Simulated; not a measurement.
**Charge state 0 of Sr_Zn in ZnS (F-43m)**

One charge state (0) of a substitutional impurity in ZnS (F-43m), run in a cell of 54 host atoms with 1 Zn taken out and 1 Sr put in.

Program: an electronic-structure code. Level of theory: plane-wave PAW DFT, r2SCAN; relaxation and single points of a defect supercell. Results are calculated unless marked as measured.

### 1. Set-up

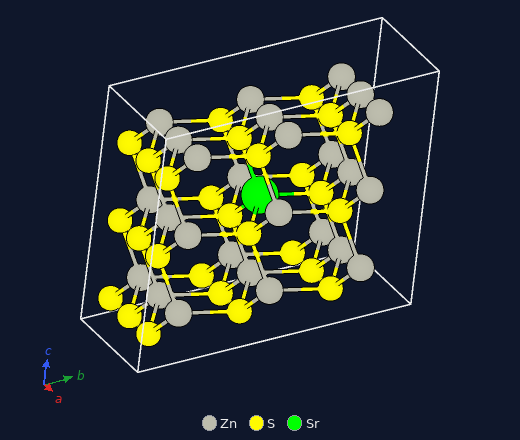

The starting structure, seen slightly off an axis (zinc light grey, sulfur yellow, strontium green).

The cell holds 54 atoms: 26 Zn, 27 S and 1 Sr. Cell: a = 11.435 Å, b = 11.435 Å, c = 11.435 Å, α = 60.0°, β = 60.0°, γ = 60.0°. It derives from ZnS (space group F-43m). Nearest the centre at fractional (0.667, 0.333, 0.667): Sr47 at 0.00 Å, S22 at 2.33 Å, S40 at 2.33 Å, S24 at 2.33 Å, S28 at 2.33 Å, Zn43 at 3.81 Å, Zn35 at 3.81 Å, Zn11 at 3.81 Å.

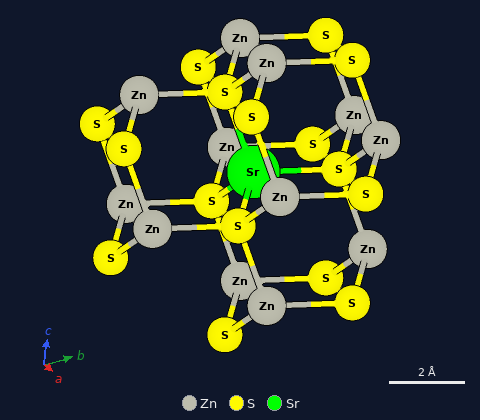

The atoms within 5 Å of the centre.

Screening for the image-charge correction: ε∞ = 6.09, ε0 = 9.21, computed on the host (DFPT, PBEsol, on the r2SCAN cell), and a cell off the functional's own equilibrium shifts the ionic part.

The cell's shortest repeat is 11.4 Å.

### 2. Geometry, r2SCAN

Each atom starts 0.05 Å or so off its site in a random direction: a symmetric start keeps its symmetry, and would miss off-centre moves and Jahn–Teller distortions. Forces are taken at one point at (¼, ¼, ¼).

Contents of q0.relax/input.yaml:

```yaml
crystal:
  lattice:
    - [0.0, 8.08548368, 8.08548368]
    - [8.08548368, 0.0, 8.08548368]
    - [8.08548368, 8.08548368, 0.0]
  atoms:
    - { symbol: Zn, position: [0.0, 0.0, 0.0] }
    - { symbol: S, position: [0.25, 0.25, 0.25] }
    - { symbol: Zn, position: [0.0, 0.0, 0.33333333] }
    - { symbol: S, position: [0.25, 0.25, 0.58333333] }
    - { symbol: Zn, position: [0.0, 0.0, 0.66666667] }
    - { symbol: S, position: [0.25, 0.25, 0.91666667] }
    - { symbol: Zn, position: [0.0, 0.33333333, 0.0] }
    - { symbol: S, position: [0.25, 0.58333333, 0.25] }
    - { symbol: Zn, position: [0.0, 0.33333333, 0.33333333] }
    - { symbol: S, position: [0.25, 0.58333333, 0.58333333] }
    - { symbol: Zn, position: [0.0, 0.33333333, 0.66666667] }
    - { symbol: S, position: [0.25, 0.58333333, 0.91666667] }
    - { symbol: Zn, position: [0.0, 0.66666667, 0.0] }
    - { symbol: S, position: [0.25, 0.91666667, 0.25] }
    - { symbol: Zn, position: [0.0, 0.66666667, 0.33333333] }
    - { symbol: S, position: [0.25, 0.91666667, 0.58333333] }
    - { symbol: Zn, position: [0.0, 0.66666667, 0.66666667] }
    - { symbol: S, position: [0.25, 0.91666667, 0.91666667] }
    - { symbol: Zn, position: [0.33333333, 0.0, 0.0] }
    - { symbol: S, position: [0.58333333, 0.25, 0.25] }
    - { symbol: Zn, position: [0.33333333, 0.0, 0.33333333] }
    - { symbol: S, position: [0.58333333, 0.25, 0.58333333] }
    - { symbol: Zn, position: [0.33333333, 0.0, 0.66666667] }
    - { symbol: S, position: [0.58333333, 0.25, 0.91666667] }
    - { symbol: Zn, position: [0.33333333, 0.33333333, 0.0] }
    - { symbol: S, position: [0.58333333, 0.58333333, 0.25] }
    - { symbol: Zn, position: [0.33333333, 0.33333333, 0.33333333] }
    - { symbol: S, position: [0.58333333, 0.58333333, 0.58333333] }
    - { symbol: Zn, position: [0.33333333, 0.33333333, 0.66666667] }
    - { symbol: S, position: [0.58333333, 0.58333333, 0.91666667] }
    - { symbol: Zn, position: [0.33333333, 0.66666667, 0.0] }
    - { symbol: S, position: [0.58333333, 0.91666667, 0.25] }
    - { symbol: Zn, position: [0.33333333, 0.66666667, 0.33333333] }
    - { symbol: S, position: [0.58333333, 0.91666667, 0.58333333] }
    - { symbol: Zn, position: [0.33333333, 0.66666667, 0.66666667] }
    - { symbol: S, position: [0.58333333, 0.91666667, 0.91666667] }
    - { symbol: Zn, position: [0.66666667, 0.0, 0.0] }
    - { symbol: S, position: [0.91666667, 0.25, 0.25] }
    - { symbol: Zn, position: [0.66666667, 0.0, 0.33333333] }
    - { symbol: S, position: [0.91666667, 0.25, 0.58333333] }
    - { symbol: Zn, position: [0.66666667, 0.0, 0.66666667] }
    - { symbol: S, position: [0.91666667, 0.25, 0.91666667] }
    - { symbol: Zn, position: [0.66666667, 0.33333333, 0.0] }
    - { symbol: S, position: [0.91666667, 0.58333333, 0.25] }
    - { symbol: Zn, position: [0.66666667, 0.33333333, 0.33333333] }
    - { symbol: S, position: [0.91666667, 0.58333333, 0.58333333] }
    - { symbol: Sr, position: [0.66666667, 0.33333333, 0.66666667] }
    - { symbol: S, position: [0.91666667, 0.58333333, 0.91666667] }
    - { symbol: Zn, position: [0.66666667, 0.66666667, 0.0] }
    - { symbol: S, position: [0.91666667, 0.91666667, 0.25] }
    - { symbol: Zn, position: [0.66666667, 0.66666667, 0.33333333] }
    - { symbol: S, position: [0.91666667, 0.91666667, 0.58333333] }
    - { symbol: Zn, position: [0.66666667, 0.66666667, 0.66666667] }
    - { symbol: S, position: [0.91666667, 0.91666667, 0.91666667] }
  host:
    repeats: [3, 3, 3]
    atoms:
      - { symbol: Zn, position: [0.0, 0.0, 0.0] }
      - { symbol: S, position: [0.75, 0.75, 0.75] }
basis:
  ecutwfc: 500
  xc_grid: 2
hamiltonian:
  xc: r2scan
  pseudopotentials: { kind: paw, paw: { folder: soft_1 } }
kpoints:
  mp_grid: { grid: [1, 1, 1], shift: [0.25, 0.25, 0.25] }
scf:
  occupations: { method: fixed }
  max_iter: 80
output:
  forces: true
  charged_corrections:
    epsilon: 6.09
    static_epsilon: 9.21
    defect_position: [0.666667, 0.333333, 0.666667]
relax:
  f_tol: 0.02
  max_steps: 80
  random_displacement: { amplitude: 0.05, seed: 5119 }
checkpoint:
  write: "../q0.relax.run"
  compress: false
  write_wavefunctions: true
  write_every: 100000
```

Run with:

```console
> dft run input.yaml --threads 4 --pin off --max-ram 15073MiB --backend cpu --events-out ev --progress --plain --runs-dir out
```

Numbers of over 12 decimals in the logs are rounded to 6 here.

Output:

```text
[... repeated set-up lines and file paths are left out, and long positions are rounded to six places ...]
Engine: dft, aarch64-unknown-linux-gnu
Pseudopotentials: kind: paw
Pseudopotential: Zn, paw, valence charge 12, recommended cutoff 500 eV (meta_gga), soft_1/Zn.paw
Pseudopotential: S, paw, valence charge 6, recommended cutoff 500 eV (meta_gga), soft_1/S.paw
Pseudopotential: Sr, paw, valence charge 10, recommended cutoff 500 eV (meta_gga), soft_1/Sr.paw
Functional definition: r2SCAN
  parameter k0 = 0.174
  parameter k1 = 0.065
  parameter a1 = 4.9479
  exchange = r2scan_x(k0 = k0, k1 = k1, a1 = a1)
  correlation = r2scan_c
Crystal: 54 atoms, lattice volume = 1057.178 Å³
Basis set: ecut = 500 eV, 26813 PW (Γ), exchange–correlation on 180×180×180 points (8 copies of the dense FFT grid, shifted against one another)
Bands: 296, of which v1, the nominal top of the filled ones, is band 242 counted from 1 (241 counted from 0)
Symmetry: 1 space group operations
k-points: 1
Non-local potential: Zn, projectors of the file, l = 0: 2, l = 1: 2, l = 2: 3, l = 3: 1
Non-local potential: S, projectors of the file, l = 0: 2, l = 1: 2, l = 2: 1
Non-local potential: Sr, projectors of the file, l = 0: 3, l = 1: 2, l = 2: 2
PAW form: soft (Blöchl's): semilocal exchange-correlation on the pseudo side does not see the compensation charge
PAW frozen core: Zn, regenerated for the run's functional (the file was generated under x = pbe(κ = 0.804, μ = 0.219515), c = pbe(β = 0.066725))
PAW frozen core: S, regenerated for the run's functional (the file was generated under x = pbe(κ = 0.804, μ = 0.219515), c = pbe(β = 0.066725))
PAW frozen core: Sr, regenerated for the run's functional (the file was generated under x = pbe(κ = 0.804, μ = 0.219515), c = pbe(β = 0.066725))
PAW one-centre angular grid: Zn, 590 points (default); XC on 160 Gauss nodes
PAW one-centre angular grid: S, 302 points (default); XC on 160 Gauss nodes
PAW one-centre angular grid: Sr, 302 points (default); XC on 160 Gauss nodes
Initial density: superposition of atomic densities (chi_scale 0.1, normalization cell, long waves kept (reshape's long-wave potential 0.11 eV rms))
Initial wavefunctions: pseudopotential atomic-orbital guess
Functional: x = r2scan, c = r2scan; τ floored in thin density (d = 2e-4 eV/Å³)
SCF iter   1: F=—  HF=-114533.026419 eV  |F-HF|=—  |Δ(HF+E_count)|=         —  Δρ=5.44e-2  dr2=3.34e1  dr2_τ=9.74e-1  ethr=3.10e-3  ⟨swp⟩=7.0  Hψ=1111  notcnv=0  defer=51
preconditioner: auto → Resta (q_TF=auto, 2.395 Å⁻¹)  ε∞=5.5  [insulator: Δε(μ)=2.733 eV  Ē_g=11.814 eV  n_scr=258 (ndim 8)  ℏωp=25.1 eV  f_vac=0.000  ε∞_Penn≈5.5]
SCF iter   2: F=—  HF=-114527.599956 eV  |F-HF|=—  |Δ(HF+E_count)|=    5.43e0  Δρ=2.07e-2  dr2=7.41e0  dr2_τ=8.84e-2  ethr=3.10e-3  ⟨swp⟩=5.0  Hψ=576  notcnv=0  defer=50
SCF iter   3: F=—  HF=-114527.109580 eV  |F-HF|=—  |Δ(HF+E_count)|=   4.90e-1  Δρ=1.45e-2  dr2=1.57e0  dr2_τ=2.61e-2  ethr=1.53e-3  ⟨swp⟩=5.0  Hψ=502  notcnv=0  defer=52
SCF iter   4: F=—  HF=-114526.700431 eV  |F-HF|=—  |Δ(HF+E_count)|=   4.09e-1  Δρ=4.25e-3  dr2=2.03e-1  dr2_τ=2.61e-3  ethr=3.24e-4  ⟨swp⟩=3.0  Hψ=543  notcnv=0  defer=52
SCF iter   5: F=—  HF=-114526.712323 eV  |F-HF|=—  |Δ(HF+E_count)|=   1.19e-2  Δρ=7.18e-4  dr2=9.74e-3  dr2_τ=3.89e-4  ethr=4.19e-5  ⟨swp⟩=4.0  Hψ=494  notcnv=0  defer=52
SCF iter   6: F=—  HF=-114526.714197 eV  |F-HF|=—  |Δ(HF+E_count)|=   1.87e-3  Δρ=4.45e-4  dr2=1.57e-3  dr2_τ=8.51e-5  ethr=2.01e-6  ⟨swp⟩=3.0  Hψ=541  notcnv=0  defer=52
SCF iter   7: F=—  HF=-114526.714218 eV  |F-HF|=—  |Δ(HF+E_count)|=   2.12e-5  Δρ=3.13e-4  dr2=6.72e-4  dr2_τ=9.69e-6  ethr=3.25e-7  ⟨swp⟩=2.0  Hψ=461  notcnv=0  defer=52
SCF iter   8: F=—  HF=-114526.713985 eV  |F-HF|=—  |Δ(HF+E_count)|=   2.33e-4  Δρ=6.74e-5  dr2=7.28e-5  dr2_τ=3.21e-6  ethr=1.39e-7  ⟨swp⟩=2.0  Hψ=458  notcnv=0  defer=52
SCF iter   9: F=-114526.713994 eV  HF=-114526.713994 eV  |F-HF|=1.10e-8  |Δ(HF+E_count)|=   9.55e-6  Δρ=2.44e-5  dr2=8.07e-6  dr2_τ=1.26e-7  ethr=2.07e-9  ⟨swp⟩=3.0  Hψ=1245  notcnv=0
SCF 1 converged in 9 iterations: F = -114526.713994 eV  dr2 = 8.07e-6
  greatest PAW one-centre occupation: 0.990 electrons in one spin orbital (limit 2), on the Sr atom at site 46 (counted from 0), in its partial waves of l = 0
relax step   1: F+E_penalty+E_count = -114526.71399424 eV  Δ(F+E_penalty+E_count) = +0.000e0 eV  max|allowed force component| = 3.883e0 eV/Å  Δτ_max = 0.0000 Å  (9 SCF iters, dr2 threshold 1.00e-5 eV, accepted)
[... the SCF cycles and remarks between the steps are left out from here to the last step ...]
relax step   2: F+E_penalty+E_count = -114529.92155335 eV  Δ(F+E_penalty+E_count) = -3.208e0 eV  max|allowed force component| = 1.641e0 eV/Å  Δτ_max = 0.1949 Å  (6 SCF iters, dr2 threshold 1.00e-4 eV, accepted)
relax step   3: F+E_penalty+E_count = -114531.04802038 eV  Δ(F+E_penalty+E_count) = -1.126e0 eV  max|allowed force component| = 1.724e-1 eV/Å  Δτ_max = 0.1932 Å  (6 SCF iters, dr2 threshold 1.00e-4 eV, accepted)
relax step   4: F+E_penalty+E_count = -114531.07788059 eV  Δ(F+E_penalty+E_count) = -2.986e-2 eV  max|allowed force component| = 5.225e-2 eV/Å  Δτ_max = 0.0338 Å  (6 SCF iters, dr2 threshold 1.86e-6 eV, accepted)
relax step   5: F+E_penalty+E_count = -114531.08360414 eV  Δ(F+E_penalty+E_count) = -5.724e-3 eV  max|allowed force component| = 6.013e-2 eV/Å  Δτ_max = 0.0350 Å  (7 SCF iters, accepted)
relax step   6: F+E_penalty+E_count = -114531.08844318 eV  Δ(F+E_penalty+E_count) = -4.839e-3 eV  max|allowed force component| = 3.516e-2 eV/Å  Δτ_max = 0.0547 Å  (7 SCF iters, accepted)
relax step   7: F+E_penalty+E_count = -114531.08978930 eV  Δ(F+E_penalty+E_count) = -1.346e-3 eV  max|allowed force component| = 1.651e-2 eV/Å  Δτ_max = 0.0363 Å  (7 SCF iters, dr2 threshold 4.23e-7 eV, accepted)
relax step   8: F+E_penalty+E_count = -114531.08978931 eV  Δ(F+E_penalty+E_count) = -9.590e-9 eV  max|allowed force component| = 1.651e-2 eV/Å  Δτ_max = 0.0000 Å  (2 SCF iters, accepted)
relax step   9: F+E_penalty+E_count = -114531.09072212 eV  Δ(F+E_penalty+E_count) = -9.328e-4 eV  max|allowed force component| = 1.238e-2 eV/Å  Δτ_max = 0.0432 Å  (8 SCF iters, accepted)
SCF iter   1: F=—  HF=-114531.078890 eV  |F-HF|=—  |Δ(HF+E_count)|=         —  Δρ=6.38e-4  dr2=3.88e-3  dr2_τ=2.69e-2  ethr=7.97e-6  ⟨swp⟩=6.0  Hψ=783  notcnv=0  defer=52
SCF iter   2: F=—  HF=-114531.090326 eV  |F-HF|=—  |Δ(HF+E_count)|=   1.14e-2  Δρ=3.60e-4  dr2=1.08e-3  dr2_τ=3.76e-5  ethr=8.02e-7  ⟨swp⟩=2.0  Hψ=567  notcnv=0  defer=52
SCF iter   3: F=—  HF=-114531.090224 eV  |F-HF|=—  |Δ(HF+E_count)|=   1.01e-4  Δρ=7.32e-5  dr2=5.89e-5  dr2_τ=5.51e-6  ethr=2.24e-7  ⟨swp⟩=3.0  Hψ=496  notcnv=0  defer=52
SCF iter   4: F=—  HF=-114531.090910 eV  |F-HF|=—  |Δ(HF+E_count)|=   6.86e-4  Δρ=3.04e-5  dr2=1.08e-5  dr2_τ=3.20e-7  ethr=1.22e-8  ⟨swp⟩=2.0  Hψ=493  notcnv=0  defer=50
SCF iter   5: F=—  HF=-114531.090912 eV  |F-HF|=—  |Δ(HF+E_count)|=   2.44e-6  Δρ=3.04e-5  dr2=5.57e-6  dr2_τ=7.10e-8  ethr=2.24e-9  ⟨swp⟩=2.0  Hψ=493  notcnv=0  defer=50
SCF iter   6: F=—  HF=-114531.090910 eV  |F-HF|=—  |Δ(HF+E_count)|=   2.37e-6  Δρ=5.70e-6  dr2=3.47e-7  dr2_τ=8.30e-9  ethr=1.15e-9  ⟨swp⟩=2.0  Hψ=490  notcnv=0  defer=50
SCF iter   7: F=-114531.090910 eV  HF=-114531.090910 eV  |F-HF|=3.29e-9  |Δ(HF+E_count)|=   1.61e-7  Δρ=1.06e-6  dr2=1.58e-8  dr2_τ=9.75e-10  ethr=2.07e-11  ⟨swp⟩=5.0  Hψ=1263  notcnv=0
SCF 10 converged in 7 iterations: F = -114531.090910 eV  dr2 = 1.58e-8
relax step  10: F+E_penalty+E_count = -114531.09091015 eV  Δ(F+E_penalty+E_count) = -1.880e-4 eV  max|allowed force component| = 9.127e-3 eV/Å  Δτ_max = 0.0258 Å  (7 SCF iters, accepted)
NSCF: frozen V_eff on 1 k-points
the band table was solved once a step of the walk had ended and its energy, with any forces and stress, was formed, with the checks that follow a solve (1311 applications of the Hamiltonian). They found nothing against the state; [...]
iter 1 solved again at ethr=3.25e-12 eV; its pass at ethr=3.10e-3 eV (dr2=1.57e-8 eV) is discarded
SCF iter   1: F=—  HF=-114531.090910 eV  |F-HF|=—  |Δ(HF+E_count)|=         —  Δρ=1.06e-6  dr2=1.58e-8  dr2_τ=9.74e-10  ethr=3.25e-12  ⟨swp⟩=2.0  Hψ=1066  notcnv=0
SCF iter   2: F=-114531.090910 eV  HF=-114531.090910 eV  |F-HF|=1.69e-9  |Δ(HF+E_count)|=   4.02e-9  Δρ=6.59e-7  dr2=7.48e-9  dr2_τ=9.30e-11  ethr=3.25e-12  ⟨swp⟩=3.0  Hψ=783  notcnv=0
SCF 11 converged in 2 iterations: F = -114531.090910 eV  dr2 = 7.48e-9
NSCF: frozen V_eff on 1 k-points
the band table was solved once a step of the walk had ended and its energy, with any forces and stress, was formed, with the checks that follow a solve (909 applications of the Hamiltonian). They found nothing against the state; [...]
SCF converged after 2 iterations
Free energy (F): -114531.090910 eV
Harris-Foulkes:  -114531.090910 eV  (|F-HF|=1.69e-9)
Internal energy: -114531.090910 eV  (E = F + TS)
E sigma→0 (E₀):  -114531.090910 eV
Fermi energy:    5.770844 eV
--- Per-component energies (eV) ---
  E_band       = -63.625485
  E_kinetic    = 6917.292393
  E_local      = -60034.030827  (includes V_loc(G=0)·N_el)
  E_nonlocal   = 22647.379006
  E_hartree    = 22901.937576
  E_xc         = -4262.274717
  E_vxc        = -3926.494369  (∫ρ·V_xc dr)
  E_paw        = -69197.664820  (= ΣΔE_a)
  E_vpaw       = -11662.535996  (= ΣTr[D̂ρ^β])
  E_aug_tail   = 0.001818  (compensation charges beyond the density's cutoff)
  E_vtau       = 190.889090  (kinetic-family band-sum trace: ∫τ·v_τ [+ j·A + Jᵃ·Aᵃ] dr)
  E_ewald      = -33495.873562
  E_core_change = -7.857776  (= ΣΔE_core)
  E_smearing   = -0.000000  (= −TS)
  E_closure    = 0.000000  (closes the sum)
  Σ components = -114531.090910   (vs F -114531.090910, Δ=0.00e0)
--- Forces (eV/Å), atoms counted from 1 ---
  atom   1  Zn    -0.00331587    -0.00326838    -0.00175096
  atom   2  S      0.00692625    -0.00864186    -0.00110320
  [... 8 atoms left out ...]
  atom  11  Zn    -0.00369223     0.00100094     0.00045877
  [... 10 atoms left out ...]
  atom  22  S     -0.00470911    -0.00082235    -0.00324518
  [... 1 atom left out ...]
  atom  24  S     -0.00020183     0.00076377     0.00781603
  atom  25  Zn    -0.00121138    -0.00125405    -0.00149384
  [... 2 atoms left out ...]
  atom  28  S      0.00173293     0.00686630     0.00268374
  [... 6 atoms left out ...]
  atom  35  Zn    -0.00243812    -0.00346423    -0.00465482
  [... 4 atoms left out ...]
  atom  40  S      0.00441426     0.00405583    -0.00518142
  [... 2 atoms left out ...]
  atom  43  Zn    -0.00180487    -0.00101192     0.00175757
  [... 3 atoms left out ...]
  atom  47  Sr     0.00342721     0.00153575     0.00126473
  [... 5 atoms left out ...]
  atom  53  Zn    -0.00394207    -0.00174606     0.00003899
  [... 1 atom left out ...]
  max |Σ_I F_I| component: 9.32e-4 eV/Å
--- Band table (eV) ---
  k-point 0: bands = ["-28.6685", "-10.3803", "-10.3800", "-10.3602", [... 288 left out ...] "13.0308", "13.0321", "13.0477", "13.0483"]
--- Relaxed structure (10 steps of the walk, 10 accepted, 0 SCFs on fresh bases) ---
  F+E_penalty+E_count = -114531.09091015 eV   max|allowed force component| = 9.127e-3 eV/Å
  atoms:
    - { symbol: Zn, position: [-0.000788, -0.001114, -0.000282] }
    - { symbol: S, position: [0.250527, 0.249875, 0.250481] }
    [... 8 atoms left out ...]
    - { symbol: Zn, position: [0.008430, 0.332283, 0.665827] }
    [... 10 atoms left out ...]
    - { symbol: S, position: [0.575873, 0.242697, 0.576245] }
    [... 1 atom left out ...]
    - { symbol: S, position: [0.567473, 0.234329, 0.961691] }
    - { symbol: Zn, position: [0.325646, 0.333044, 0.005118] }
    [... 2 atoms left out ...]
    - { symbol: S, position: [0.567448, 0.628295, 0.567872] }
    [... 6 atoms left out ...]
    - { symbol: Zn, position: [0.325657, 0.671661, 0.666539] }
    [... 4 atoms left out ...]
    - { symbol: S, position: [0.962208, 0.234069, 0.567574] }
    [... 2 atoms left out ...]
    - { symbol: Zn, position: [0.665328, 0.332267, 0.008697] }
    [... 3 atoms left out ...]
    - { symbol: Sr, position: [0.674303, 0.340360, 0.673743] }
    [... 5 atoms left out ...]
    - { symbol: Zn, position: [0.665358, 0.675164, 0.665914] }
    [... 1 atom left out ...]
```

It took 5 min on 4 threads of Arm Neoverse V1, shared host; peak memory 2.9 GiB; 19 min of CPU time.

Step by step:

```csv
step,energy less that of the first step (eV),largest force component (eV/Å)
1,0.0000,3.8825
2,-3.2076,1.6415
3,-4.3340,0.1724
4,-4.3639,0.0522
5,-4.3696,0.0601
6,-4.3744,0.0352
7,-4.3758,0.0165
8,-4.3758,0.0165
9,-4.3767,0.0124
10,-4.3769,0.0091
```

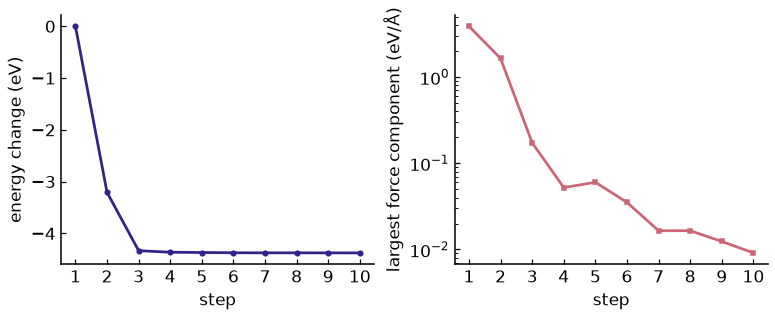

Energy and largest force along the relaxation.

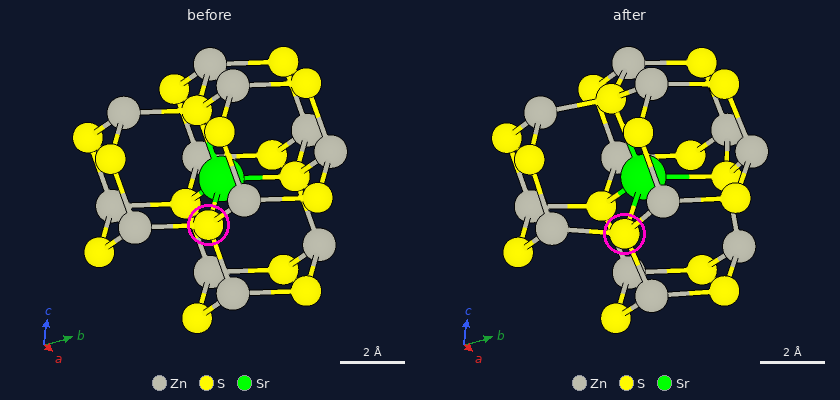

Before and after: the atoms that start within 5 Å of the centre. S40, which moves most, is ringed if it is among them.

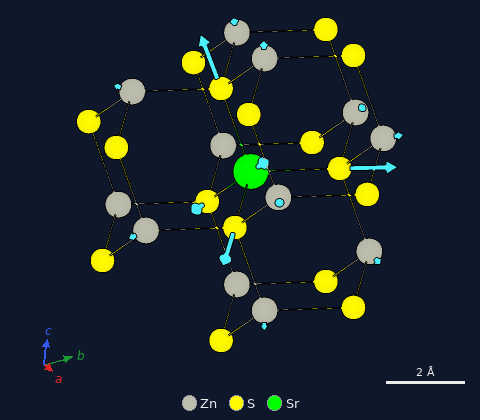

Displacements in the relaxation from the typed sites near the centre, exaggerated, the mean shift taken out; the longest in the cell stands for 0.43 Å.

The atoms that moved most (Å, from the sites as typed, ahead of the random displacement, the mean shift of all atoms taken out):

```
atom      dx      dy      dz  length
 S40  -0.258   0.240   0.240   0.427
 S28   0.236  -0.255   0.236   0.420
 S24   0.235   0.235  -0.254   0.418
 S22  -0.119  -0.119  -0.118   0.205
Sr47   0.112   0.118   0.119   0.202
Zn11  -0.018   0.060   0.061   0.087
Zn53   0.060  -0.018   0.059   0.086
Zn43   0.059   0.058  -0.019   0.085
```

The largest force component ends at 0.0091 eV/Å, within the tolerance of 0.02 eV/Å. The energy fell by 4.38 eV, counted from the randomly displaced start.

Neighbours of Sr47 at the end:

```csv
atom,distance (Å)
S40,2.696
S28,2.696
S24,2.696
S22,2.741
Zn11,3.731
Zn53,3.735
Zn43,3.735
Zn9,3.887
Zn5,3.887
Zn51,3.890
Zn37,3.891
Zn35,3.894
Zn25,3.895
```

(Continued in part 2 of 2.)

[Logs are printed without paths, hosts, clocks, repeated set-up lines and the standing remarks that a program may print on its own settings, such as how far it seeks lower states.]

[Hosts, paths, dates, database ids (printed as entryN), source tags and the programs' standing remarks are cut or masked in the printed files.]

[A defect's name tells the site on which it was built; relaxed atoms can leave that site.]

[For some hosts the program warned that the k-mesh of the response run may be too coarse for force constants and the static dielectric constant; such warnings are not shown here.]
